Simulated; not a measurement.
# The CdS/CdSe superlattice along [001]: levels across the interface

How do the two sides of the CdS/CdSe superlattice along [001] line up? Spin–orbit coupling is left out of the bands throughout.

Method: DFT, LDA, plane-wave PAW, scalar-relativistic; PAW set soft_1.

## 1. Set-up

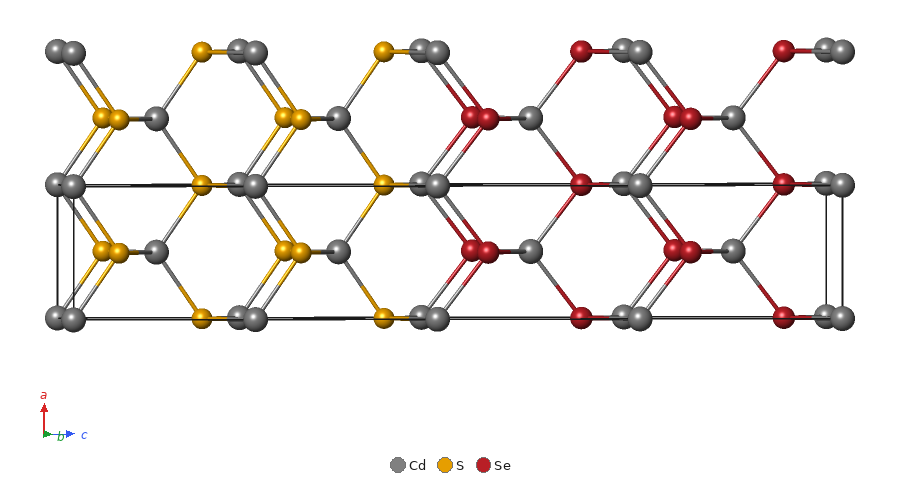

The cell as given, from the side, with the c axis across the page (cadmium grey, sulfur orange, selenium red). 2×1×1 cells are drawn. Some periodic images of atoms are drawn too.

The cell holds 16 atoms: 8 Cd, 4 S and 4 Se. Cell: a = 4.179 Å, b = 4.179 Å, c = 24.285 Å, α = 90.0°, β = 90.0°, γ = 90.0°. It derives from CdS and CdSe. How the cell was made: superlattice; lower half CdS; upper half CdSe; 8 atomic planes a side; in-plane lattice 5.9099 Å as the cubic edge; in-plane lattice (Å): 5.9099. The structure's axis is c.

As a file:

```cif
data_structure
_symmetry_space_group_name_H-M 'P 1'
_symmetry_Int_Tables_number 1
_cell_length_a 4.1789
_cell_length_b 4.1789
_cell_length_c 24.2854
_cell_angle_alpha 90.000
_cell_angle_beta 90.000
_cell_angle_gamma 90.000
_cell_volume 424.10
loop_
_atom_site_label
_atom_site_type_symbol
_atom_site_fract_x
_atom_site_fract_y
_atom_site_fract_z
_atom_site_occupancy
Cd1 Cd 0.00000 0.00000 0.00000 1
S2 S 0.50000 0.00000 0.05918 1
Cd3 Cd 0.50000 0.50000 0.11835 1
S4 S 0.00000 0.50000 0.17753 1
Cd5 Cd 0.00000 0.00000 0.23670 1
S6 S 0.50000 0.00000 0.29588 1
Cd7 Cd 0.50000 0.50000 0.35505 1
S8 S 0.00000 0.50000 0.41423 1
Cd9 Cd 0.00000 0.00000 0.47341 1
Se10 Se 0.50000 0.00000 0.53923 1
Cd11 Cd 0.50000 0.50000 0.60505 1
Se12 Se 0.00000 0.50000 0.67088 1
Cd13 Cd 0.00000 0.00000 0.73670 1
Se14 Se 0.50000 0.00000 0.80253 1
Cd15 Cd 0.50000 0.50000 0.86835 1
Se16 Se 0.00000 0.50000 0.93418 1
```

## 2. Relaxing the atoms

Atoms near a foreign or missing neighbour move off the ideal sites, so they are relaxed first.

The input, input.yaml:

```yaml
crystal:
  lattice:
    - [4.1789201833, 0.0, 0.0]
    - [0.0, 4.1789201833, 0.0]
    - [0.0, 0.0, 24.2853814313]
  atoms:
    - { symbol: Cd, position: [0.0, 0.0, 0.0] }
    - { symbol: S, position: [0.5, 0.0, 0.0591757829] }
    - { symbol: Cd, position: [0.5, 0.5, 0.1183515659] }
    - { symbol: S, position: [0.0, 0.5, 0.1775273488] }
    - { symbol: Cd, position: [0.0, 0.0, 0.2367031318] }
    - { symbol: S, position: [0.5, 0.0, 0.2958789147] }
    - { symbol: Cd, position: [0.5, 0.5, 0.3550546976] }
    - { symbol: S, position: [0.0, 0.5, 0.4142304806] }
    - { symbol: Cd, position: [0.0, 0.0, 0.4734062635] }
    - { symbol: Se, position: [0.5, 0.0, 0.5392304806] }
    - { symbol: Cd, position: [0.5, 0.5, 0.6050546976] }
    - { symbol: Se, position: [0.0, 0.5, 0.6708789147] }
    - { symbol: Cd, position: [0.0, 0.0, 0.7367031318] }
    - { symbol: Se, position: [0.5, 0.0, 0.8025273488] }
    - { symbol: Cd, position: [0.5, 0.5, 0.8683515659] }
    - { symbol: Se, position: [0.0, 0.5, 0.9341757829] }
kpoints:
  mp_grid: { grid: [6, 6, 1] }
scf:
  occupations: { method: fermi_dirac, width: 0.02 }
  n_extra_bands: 16
hamiltonian:
  xc: lda
  pseudopotentials: { kind: paw, paw: { folder: soft_1 }, xc_functional: pbe }
output:
  forces: true
relax:
  f_tol: 0.03
  max_steps: 40
  cell: { fix: [a, b, angles] }
```

The run is started by

```sh
$ dft run input.yaml --threads 4 --pin off --max-ram 11264MiB --backend cpu --events-out ev --progress --plain --runs-dir out
```

Numbers of over 12 decimals in the logs are rounded to 6 here.

The log of the run:

```text
scf.n_extra_bands = 16 over 124 filled bands (N_el = 248.0): the run solves 140 bands
Engine: dft, x86_64-unknown-linux-gnu
Pseudopotentials: kind: paw
Pseudopotential: Cd, paw, valence charge 20, recommended cutoff 420 eV (normal), soft_1/Cd.paw
Pseudopotential: S, paw, valence charge 6, recommended cutoff 420 eV (normal), soft_1/S.paw
Pseudopotential: Se, paw, valence charge 16, recommended cutoff 420 eV (normal), soft_1/Se.paw
Functional definition: SPW92
  exchange = slater_x
  correlation = pw_c
Crystal: 16 atoms, lattice volume = 424.105 Å³
Basis set: ecut = 420 eV, 8209 PW (Γ)
Bands: 140, of which v1, the nominal top of the filled ones, is band 124 counted from 1 (123 counted from 0)
Symmetry: 8 space group operations
Space group: P-4m2 (ITA 115), of the structure as read, at distance tolerance 7.5e-5 Å
k-points: 10 of 36
Non-local potential: Cd, projectors of the file, l = 0: 3, l = 1: 2, l = 2: 2, l = 3: 1
Non-local potential: S, projectors of the file, l = 0: 2, l = 1: 2, l = 2: 1
Non-local potential: Se, projectors of the file, l = 0: 2, l = 1: 2, l = 2: 3, l = 3: 1
PAW form: soft (Blöchl's): semilocal exchange-correlation on the pseudo side does not see the compensation charge
PAW frozen core: Cd, regenerated for the run's functional, and the local potential with it (the file was generated under x = pbe(κ = 0.804, μ = 0.219515), c = pbe(β = 0.066725))
PAW frozen core: S, regenerated for the run's functional, and the local potential with it (the file was generated under x = pbe(κ = 0.804, μ = 0.219515), c = pbe(β = 0.066725))
PAW frozen core: Se, regenerated for the run's functional, and the local potential with it (the file was generated under x = pbe(κ = 0.804, μ = 0.219515), c = pbe(β = 0.066725))
PAW one-centre angular grid: Cd, 590 points (default); XC on 64 Gauss nodes
PAW one-centre angular grid: S, 110 points (default); XC on 64 Gauss nodes
PAW one-centre angular grid: Se, 590 points (default); XC on 64 Gauss nodes
Initial density: superposition of atomic densities (chi_scale 0.1, normalization cell, long waves of neutral atoms (reshape's long-wave potential 3.31 eV rms, cloud 2.64 Å wide))
Initial wavefunctions: pseudopotential atomic-orbital guess
Functional: x = slater, c = lda
SCF iter   1: F=—  HF=-89966.416706 eV  |F-HF|=—  |Δ(HF+E_count)|=         —  Δρ=3.96e-2  dr2=6.98e0  ethr=3.10e-3  ⟨swp⟩=6.0  Hψ=5044  notcnv=0  defer=1
preconditioner: auto → LDOS  [metal: Δε(μ)=0.037 eV  Ē_g=11.085 eV  σ=0.020 eV  W_gap=0.39  n_scr=122 (ndim 8)  ℏωp=21.6 eV  f_vac=0.121  D(μ)=1.75/eV (n_scr^D=6)  β→1.0]
SCF iter   2: F=—  HF=-89966.288911 eV  |F-HF|=—  |Δ(HF+E_count)|=   1.28e-1  Δρ=3.86e-2  dr2=6.44e0  ethr=2.81e-3  ⟨swp⟩=3.0  Hψ=3039  notcnv=0  defer=90
preconditioner: auto → Resta (q_TF=auto, 2.495 Å⁻¹)  ε∞=5.6  [insulator: Δε(μ)=0.546 eV  Ē_g=10.087 eV  σ=0.020 eV  W_gap=1.00  n_scr=122 (ndim 8)  ℏωp=21.6 eV  f_vac=0.163  D(μ)=0.00/eV (n_scr^D=0)  ε∞_Penn≈5.6  β→0.5]
SCF iter   3: F=—  HF=-89963.821413 eV  |F-HF|=—  |Δ(HF+E_count)|=    2.47e0  Δρ=6.68e-3  dr2=1.12e-1  ethr=2.60e-3  ⟨swp⟩=3.9  Hψ=3114  notcnv=0  defer=86
SCF iter   4: F=—  HF=-89963.787112 eV  |F-HF|=—  |Δ(HF+E_count)|=   3.43e-2  Δρ=1.19e-3  dr2=7.24e-3  ethr=4.52e-5  ⟨swp⟩=2.4  Hψ=2660  notcnv=0  defer=86
SCF iter   5: F=—  HF=-89963.786327 eV  |F-HF|=—  |Δ(HF+E_count)|=   7.85e-4  Δρ=3.37e-4  dr2=6.05e-4  ethr=2.92e-6  ⟨swp⟩=2.3  Hψ=2113  notcnv=0  defer=86
SCF iter   6: F=—  HF=-89963.786353 eV  |F-HF|=—  |Δ(HF+E_count)|=   2.64e-5  Δρ=1.23e-4  dr2=9.73e-5  ethr=2.44e-7  ⟨swp⟩=2.0  Hψ=2361  notcnv=0  defer=86
SCF iter   7: F=—  HF=-89963.786836 eV  |F-HF|=—  |Δ(HF+E_count)|=   4.83e-4  Δρ=4.52e-5  dr2=1.57e-5  ethr=3.92e-8  ⟨swp⟩=2.0  Hψ=2282  notcnv=0  defer=86
SCF iter   8: F=—  HF=-89963.786838 eV  |F-HF|=—  |Δ(HF+E_count)|=   1.59e-6  Δρ=1.61e-5  dr2=1.08e-6  ethr=6.32e-9  ⟨swp⟩=2.0  Hψ=2234  notcnv=0  defer=86
SCF iter   9: F=-89963.786838 eV  HF=-89963.786838 eV  |F-HF|=8.72e-9  |Δ(HF+E_count)|=   5.63e-7  Δρ=4.17e-6  dr2=9.58e-8  ethr=4.03e-11  ⟨swp⟩=3.8  Hψ=5541  notcnv=0
SCF 1 converged in 9 iterations: F = -89963.786838 eV  dr2 = 9.58e-8
  greatest PAW one-centre occupation: 1.001 electrons in one spin orbital (limit 2), on the Cd atom at site 12 (counted from 0), in its partial waves of l = 0
relax step   1: F+E_penalty+E_count = -89963.78683810 eV  Δ(F+E_penalty+E_count) = +0.000e0 eV  max|allowed force component| = 5.776e-2 eV/Å  Δτ_max = 0.0000 Å  P = -2.383 GPa  Ω = 424.105 Å³  fix = [a, b, alpha, beta, gamma]  reactions: a -2.148, b -2.148 GPa  (9 SCF iters, dr2 threshold 1.00e-7 eV, accepted)
Crystal: 16 atoms, lattice volume = 405.534 Å³
Basis set: ecut = 420 eV, 7853 PW (Γ)
Initial density: handed on by an earlier stage of this run
Initial wavefunctions: those handed on with the density
iter 1 solved again at ethr=4.80e-5 eV; its pass at ethr=3.10e-3 eV (dr2=1.19e-1 eV) is discarded
SCF iter   1: F=—  HF=-89963.952630 eV  |F-HF|=—  |Δ(HF+E_count)|=         —  Δρ=3.55e-3  dr2=1.20e-1  ethr=4.80e-5  ⟨swp⟩=3.1  Hψ=8176  notcnv=0
preconditioner: auto → Resta (q_TF=auto, 2.514 Å⁻¹)  ε∞=5.2  [insulator: Δε(μ)=0.466 eV  Ē_g=10.793 eV  σ=0.020 eV  W_gap=1.00  n_scr=114 (ndim 8)  ℏωp=22.1 eV  f_vac=0.143  D(μ)=0.00/eV (n_scr^D=0)  ε∞_Penn≈5.2]
SCF iter   2: F=—  HF=-89963.932007 eV  |F-HF|=—  |Δ(HF+E_count)|=   2.06e-2  Δρ=1.82e-3  dr2=1.72e-2  ethr=4.80e-5  ⟨swp⟩=3.4  Hψ=1890  notcnv=0  defer=2
SCF iter   3: F=—  HF=-89963.929517 eV  |F-HF|=—  |Δ(HF+E_count)|=   2.49e-3  Δρ=5.40e-4  dr2=1.43e-3  ethr=6.95e-6  ⟨swp⟩=2.4  Hψ=2571  notcnv=0  defer=76
SCF iter   4: F=—  HF=-89963.929848 eV  |F-HF|=—  |Δ(HF+E_count)|=   3.31e-4  Δρ=1.48e-4  dr2=1.68e-4  ethr=5.78e-7  ⟨swp⟩=2.0  Hψ=2380  notcnv=0  defer=82
SCF iter   5: F=—  HF=-89963.929804 eV  |F-HF|=—  |Δ(HF+E_count)|=   4.39e-5  Δρ=6.52e-5  dr2=2.13e-5  ethr=6.79e-8  ⟨swp⟩=2.0  Hψ=2414  notcnv=0  defer=82
SCF iter   6: F=—  HF=-89963.929802 eV  |F-HF|=—  |Δ(HF+E_count)|=   1.58e-6  Δρ=3.31e-5  dr2=4.09e-6  ethr=8.59e-9  ⟨swp⟩=2.0  Hψ=2351  notcnv=0  defer=82
SCF iter   7: F=-89963.929804 eV  HF=-89963.929804 eV  |F-HF|=3.69e-8  |Δ(HF+E_count)|=   1.85e-6  Δρ=7.55e-6  dr2=2.79e-7  ethr=6.45e-10  ⟨swp⟩=4.9  Hψ=5238  notcnv=0
SCF 2 converged in 7 iterations: F = -89963.929804 eV  dr2 = 2.79e-7
  greatest PAW one-centre occupation: 1.001 electrons in one spin orbital (limit 2), on the Cd atom at site 14 (counted from 0), in its partial waves of l = 0
relax step   2: F+E_penalty+E_count = -89963.92980421 eV  Δ(F+E_penalty+E_count) = -1.430e-1 eV  max|allowed force component| = 1.217e-1 eV/Å  Δτ_max = 0.0529 Å  P = +0.208 GPa  Ω = 405.534 Å³  energy of the carried Pulay correction = +2.419e-3 eV  fix = [a, b, alpha, beta, gamma]  reactions: a +0.104, b +0.104 GPa  (7 SCF iters, dr2 threshold 1.60e-6 eV, accepted)
Crystal: 16 atoms, lattice volume = 407.543 Å³
iter 1 solved again at ethr=1.16e-5 eV; its pass at ethr=3.10e-3 eV (dr2=2.88e-2 eV) is discarded
SCF iter   1: F=—  HF=-89963.947165 eV  |F-HF|=—  |Δ(HF+E_count)|=         —  Δρ=3.47e-3  dr2=2.82e-2  ethr=1.16e-5  ⟨swp⟩=2.4  Hψ=6448  notcnv=0
preconditioner: auto → Resta (q_TF=auto, 2.512 Å⁻¹)  ε∞=5.2  [insulator: Δε(μ)=0.587 eV  Ē_g=10.765 eV  σ=0.020 eV  W_gap=1.00  n_scr=114 (ndim 8)  ℏωp=22.1 eV  f_vac=0.150  D(μ)=0.00/eV (n_scr^D=0)  ε∞_Penn≈5.2]
SCF iter   2: F=—  HF=-89963.938879 eV  |F-HF|=—  |Δ(HF+E_count)|=   8.29e-3  Δρ=1.56e-3  dr2=4.90e-3  ethr=1.14e-5  ⟨swp⟩=2.5  Hψ=2391  notcnv=0
SCF iter   3: F=—  HF=-89963.937789 eV  |F-HF|=—  |Δ(HF+E_count)|=   1.09e-3  Δρ=2.93e-4  dr2=2.28e-4  ethr=1.98e-6  ⟨swp⟩=2.1  Hψ=2380  notcnv=0
SCF iter   4: F=—  HF=-89963.938449 eV  |F-HF|=—  |Δ(HF+E_count)|=   6.60e-4  Δρ=1.08e-4  dr2=4.35e-5  ethr=9.20e-8  ⟨swp⟩=2.0  Hψ=2688  notcnv=0
SCF iter   5: F=—  HF=-89963.938437 eV  |F-HF|=—  |Δ(HF+E_count)|=   1.17e-5  Δρ=3.28e-5  dr2=3.89e-6  ethr=1.76e-8  ⟨swp⟩=2.1  Hψ=2590  notcnv=0
SCF iter   6: F=-89963.938437 eV  HF=-89963.938437 eV  |F-HF|=3.53e-8  |Δ(HF+E_count)|=   1.43e-7  Δρ=1.33e-5  dr2=7.63e-7  ethr=3.73e-10  ⟨swp⟩=5.0  Hψ=6153  notcnv=0
SCF 3 converged in 6 iterations: F = -89963.938437 eV  dr2 = 7.63e-7
relax step   3: F+E_penalty+E_count = -89963.93843671 eV  Δ(F+E_penalty+E_count) = -8.633e-3 eV  max|allowed force component| = 1.064e-2 eV/Å  Δτ_max = 0.0589 Å  P = -0.114 GPa  Ω = 407.543 Å³  energy of the carried Pulay correction = +2.152e-3 eV  fix = [a, b, alpha, beta, gamma]  reactions: a -0.170, b -0.170 GPa  (6 SCF iters, dr2 threshold 9.26e-7 eV, accepted)
Initial wavefunctions: pseudopotential atomic-orbital guess (no wavefunctions were taken with the density)
iter 1 solved again at ethr=3.26e-7 eV; its pass at ethr=3.10e-3 eV (dr2=8.09e-4 eV) is discarded
SCF iter   1: F=—  HF=-89963.936011 eV  |F-HF|=—  |Δ(HF+E_count)|=         —  Δρ=5.44e-5  dr2=2.42e-6  ethr=3.26e-7  ⟨swp⟩=4.0  Hψ=9206  notcnv=0
preconditioner: auto → Resta (q_TF=auto, 2.512 Å⁻¹)  ε∞=5.2  [insulator: Δε(μ)=0.571 eV  Ē_g=10.766 eV  σ=0.020 eV  W_gap=1.00  n_scr=114 (ndim 8)  ℏωp=22.1 eV  f_vac=0.150  D(μ)=0.00/eV (n_scr^D=0)  ε∞_Penn≈5.2]
SCF iter   2: F=—  HF=-89963.936286 eV  |F-HF|=—  |Δ(HF+E_count)|=   2.76e-4  Δρ=2.78e-5  dr2=9.27e-7  ethr=9.76e-10  ⟨swp⟩=2.8  Hψ=2699  notcnv=0
SCF iter   3: F=—  HF=-89963.936286 eV  |F-HF|=—  |Δ(HF+E_count)|=   2.46e-7  Δρ=8.64e-6  dr2=1.41e-7  ethr=3.74e-10  ⟨swp⟩=2.3  Hψ=1982  notcnv=0
SCF iter   4: F=—  HF=-89963.936286 eV  |F-HF|=—  |Δ(HF+E_count)|=   6.91e-9  Δρ=1.54e-6  dr2=1.55e-8  ethr=5.69e-11  ⟨swp⟩=2.0  Hψ=2342  notcnv=0
SCF iter   5: F=—  HF=-89963.936286 eV  |F-HF|=—  |Δ(HF+E_count)|=   3.75e-9  Δρ=7.86e-7  dr2=2.87e-9  ethr=6.26e-12  ⟨swp⟩=2.0  Hψ=2455  notcnv=0
SCF iter   6: F=-89963.936286 eV  HF=-89963.936286 eV  |F-HF|=8.73e-11  |Δ(HF+E_count)|=  2.91e-10  Δρ=1.83e-7  dr2=1.59e-10  ethr=1.00e-12  ⟨swp⟩=3.5  Hψ=6669  notcnv=0
SCF 4 converged in 6 iterations: F = -89963.936286 eV  dr2 = 1.59e-10
relax step   4: F+E_penalty+E_count = -89963.93628646 eV  Δ(F+E_penalty+E_count) = +2.150e-3 eV  max|allowed force component| = 1.067e-2 eV/Å  Δτ_max = 0.0000 Å  P = -0.114 GPa  Ω = 407.543 Å³  fix = [a, b, alpha, beta, gamma]  reactions: a -0.169, b -0.169 GPa  stress off target by 4.57e-3 GPa on what of the cell is left free  SCF on the basis re-selected at this cell (its energy is not comparable with the rows above)  (6 SCF iters)
basis re-selected at this cell: Δ(F+E_penalty+E_count) = +2.150e-3 eV, ΔP = -0.000 GPa vs the last step (what re-selecting the basis moved, of the pressure what is left beyond the Pulay correction that the steps carried, after the strain that the cell walked since its last selection, with what the two solves' SCF thresholds leave and, on support functions, any second-order correction that the steps lacked; it is no measure of the basis error at this ecutwfc). The dense FFT grid was sized anew with the basis: this SCF ran on 30×30×160 points, the steps before it on 30×30×180, so part of this shift can come from that change (see relax.cell in the input reference). [rest of the remark cut]
SCF converged after 6 iterations
Free energy (F): -89963.936286 eV
Harris-Foulkes:  -89963.936286 eV  (|F-HF|=8.73e-11)
Internal energy: -89963.936286 eV  (E = F + TS)
E sigma→0 (E₀):  -89963.936286 eV
Entropy (-TS):   -0.000000 eV (-0.000 meV/atom)
Fermi energy:    7.743644 eV
--- Per-component energies (eV) ---
  E_band       = -5581.678712
  E_kinetic    = 4401.863481
  E_local      = -45860.930099  (includes V_loc(G=0)·N_el)
  E_nonlocal   = -242.466156
  E_hartree    = 21833.830332
  E_xc         = -1939.963747
  E_vxc        = -2266.635472  (∫ρ·V_xc dr)
  E_paw        = -42193.480397  (= ΣΔE_a)
  E_vpaw       = -5281.172072  (= ΣTr[D̂ρ^β])
  E_aug_tail   = 0.001002  (compensation charges beyond the density's cutoff)
  E_ewald      = -25978.405488
  E_core_change = 15.614786  (= ΣΔE_core)
  E_smearing   = -0.000000  (= −TS)
  E_closure    = -0.000000  (closes the sum)
  Σ components = -89963.936286   (vs F -89963.936286, Δ=0.00e0)
--- Forces (eV/Å), atoms counted from 1 ---
  atom   1  Cd     0.00000000     0.00000000    -0.01066538
  atom   2  S     -0.00000000    -0.00000000    -0.00974043
  atom   3  Cd     0.00000000    -0.00000000     0.00290152
  atom   4  S     -0.00000000    -0.00000000     0.00280462
  atom   5  Cd     0.00000000    -0.00000000    -0.00000000
  atom   6  S     -0.00000000    -0.00000000    -0.00280462
  atom   7  Cd     0.00000000    -0.00000000    -0.00290152
  atom   8  S     -0.00000000    -0.00000000     0.00974043
  atom   9  Cd     0.00000000    -0.00000000     0.01066538
  atom  10  Se    -0.00000000    -0.00000000     0.00959734
  atom  11  Cd     0.00000000    -0.00000000    -0.00333098
  atom  12  Se    -0.00000000    -0.00000000    -0.00351505
  atom  13  Cd     0.00000000    -0.00000000    -0.00000000
  atom  14  Se    -0.00000000    -0.00000000     0.00351505
  atom  15  Cd     0.00000000    -0.00000000     0.00333098
  atom  16  Se    -0.00000000    -0.00000000    -0.00959734
  max |Σ_I F_I| component: 2.43e-17 eV/Å
--- Stress (GPa, compression-positive) ---
       -0.169019       0.000000      -0.000000
        0.000000      -0.169019      -0.000000
       -0.000000      -0.000000      -0.004572
  P = ⅓ Tr σ = -0.1142 GPa (-1.142 kbar)
--- Relaxed structure (3 steps of the walk, 3 accepted, 1 SCFs on fresh bases) ---
  F+E_penalty+E_count = -89963.93628646 eV   max|allowed force component| = 1.067e-2 eV/Å   (the final SCF, on the basis selected at the relaxed cell)
  cell:  # Å, volume = 407.5431 Å³
    - [4.1789201833, 0.0, 0]
    - [0.0, 4.1789201833, 0.0]
    - [0, 0.0, 23.337020]
  atoms:
    - { symbol: Cd, position: [0, 0.0, 0.000249855] }
    - { symbol: S, position: [0.5, 0.0, 0.059515] }
    - { symbol: Cd, position: [0.5, 0.5, 0.118620] }
    - { symbol: S, position: [0, 0.5, 0.177644] }
    - { symbol: Cd, position: [0, 0.0, 0.236703] }
    - { symbol: S, position: [0.5, 0.0, 0.295762] }
    - { symbol: Cd, position: [0.5, 0.5, 0.354787] }
    - { symbol: S, position: [0, 0.5, 0.413892] }
    - { symbol: Cd, position: [0, 0.0, 0.473156] }
    - { symbol: Se, position: [0.5, 0.0, 0.538971] }
    - { symbol: Cd, position: [0.5, 0.5, 0.604838] }
    - { symbol: Se, position: [0, 0.5, 0.670789] }
    - { symbol: Cd, position: [0, 0.0, 0.736703] }
    - { symbol: Se, position: [0.5, 0.0, 0.802617] }
    - { symbol: Cd, position: [0.5, 0.5, 0.868568] }
    - { symbol: Se, position: [0, 0.5, 0.934435] }
```

Elapsed: 1.9 min, on 4 threads of AMD EPYC (Zen 3), shared host; peak memory 1.6 GiB.

Step by step:

| step | energy less that of the first step (eV) | largest force component (eV/Å) | pressure (GPa) | volume (Å³) |
| --- | --- | --- | --- | --- |
| 1 | 0.0000 | 0.0578 | -2.38 | 424.10 |
| 2 | -0.1430 | 0.1217 | 0.21 | 405.53 |
| 3 | -0.1516 | 0.0106 | -0.11 | 407.54 |
| 4* | -0.1494 | 0.0107 | -0.11 | 407.54 |

Relaxation steps marked * repeat the geometry before them on a plane-wave basis chosen anew for their cell, so energy and pressure can jump there.

Forces are held to the 8 operations that the run works with; a distortion that breaks them can't arise in this run.

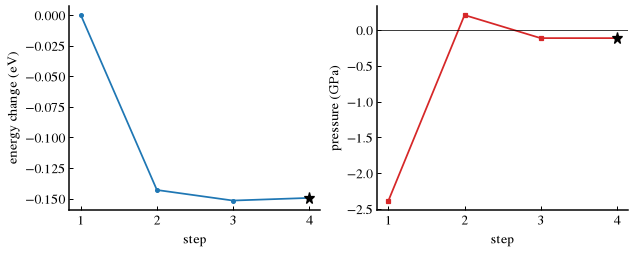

Energy and pressure along the relaxation. Stars mark steps on a basis chosen anew.

| cell as run | before | after | change |
| --- | --- | --- | --- |
| a (Å) | 4.179 | 4.179 | +0.0 % |
| b (Å) | 4.179 | 4.179 | +0.0 % |
| c (Å) | 24.285 | 23.337 | -3.9 % |
| volume (Å³/atom) | 26.51 | 25.47 | -3.9 % |

The relaxed structure:

```cif
data_structure
_symmetry_space_group_name_H-M 'P 1'
_symmetry_Int_Tables_number 1
_cell_length_a 4.1789
_cell_length_b 4.1789
_cell_length_c 23.3370
_cell_angle_alpha 90.000
_cell_angle_beta 90.000
_cell_angle_gamma 90.000
_cell_volume 407.54
loop_
_atom_site_label
_atom_site_type_symbol
_atom_site_fract_x
_atom_site_fract_y
_atom_site_fract_z
_atom_site_occupancy
Cd1 Cd 0.00000 0.00000 0.00025 1
S2 S 0.50000 0.00000 0.05951 1
Cd3 Cd 0.50000 0.50000 0.11862 1
S4 S 0.00000 0.50000 0.17764 1
Cd5 Cd 0.00000 0.00000 0.23670 1
S6 S 0.50000 0.00000 0.29576 1
Cd7 Cd 0.50000 0.50000 0.35479 1
S8 S 0.00000 0.50000 0.41389 1
Cd9 Cd 0.00000 0.00000 0.47316 1
Se10 Se 0.50000 0.00000 0.53897 1
Cd11 Cd 0.50000 0.50000 0.60484 1
Se12 Se 0.00000 0.50000 0.67079 1
Cd13 Cd 0.00000 0.00000 0.73670 1
Se14 Se 0.50000 0.00000 0.80262 1
Cd15 Cd 0.50000 0.50000 0.86857 1
Se16 Se 0.00000 0.50000 0.93444 1
```

Numbers from this step:

- free energy: -89963.9363 eV
- Fermi energy: 7.744 eV
- gap by band count: 0.5711 eV
- symmetry operations: 8
- pressure: -0.1142 GPa

The relaxation ends with a largest force component of 0.011 eV/Å.

(Continued in part 2 of 3.)

[Logs are printed without paths, hosts, clocks, repeated set-up lines and the standing remarks that a program may print on its own settings, such as how far it seeks lower states.]

[Hosts, paths, dates, database ids (printed as entryN), source tags and the programs' standing remarks are cut or masked in the printed files.]

[Maps of the electrostatic potential energy from the program leave out the sawtooth potential of an applied field or a dipole correction, so their vacuum need not be flat; work functions include it.]
